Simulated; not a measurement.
# RbZn₄As₃: crystal structure

RbZn₄As₃ (space group P4/mmm, No. 123), a = 4.065 Å and c = 10.069 Å. This is the relaxed structure, by LDA.

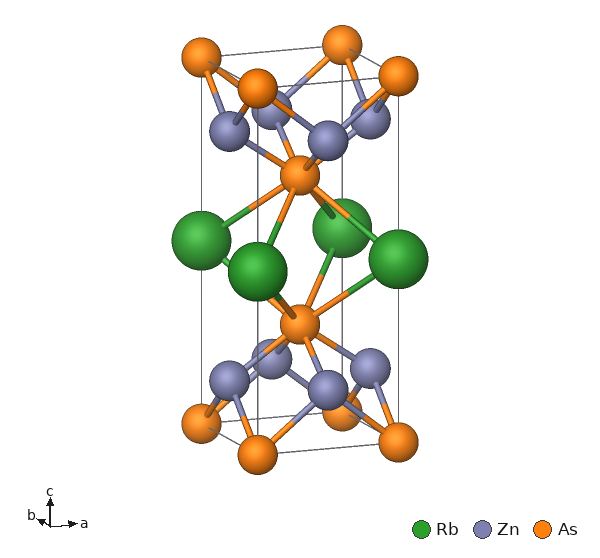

An atom on a face belongs half to this cell, one on an edge a quarter and one at a corner an eighth, since the neighbouring cells share it. That gives:

```
element        place  drawn  share of each  atoms
     Rb   on an edge      4            1/4      1
     Zn    on a face      8            1/2      4
     As  at a corner      8            1/8      1
     As       inside      2              1      2
```

So the cell holds 1 Rb, 4 Zn and 3 As, which is one formula unit of RbZn₄As₃.

Its volume is 166.38 Å³ and the atoms in it weigh 571.75 u, so the density is 571.75 × 1.6605 / 166.38 = 5.71 g/cm³.

Measured cost: 51 s on 4 threads of Arm Neoverse V2, shared host (cell relaxation, LDA, RbZn4As3, 8 atoms, k-mesh 8×8×4, cutoff 420 eV).
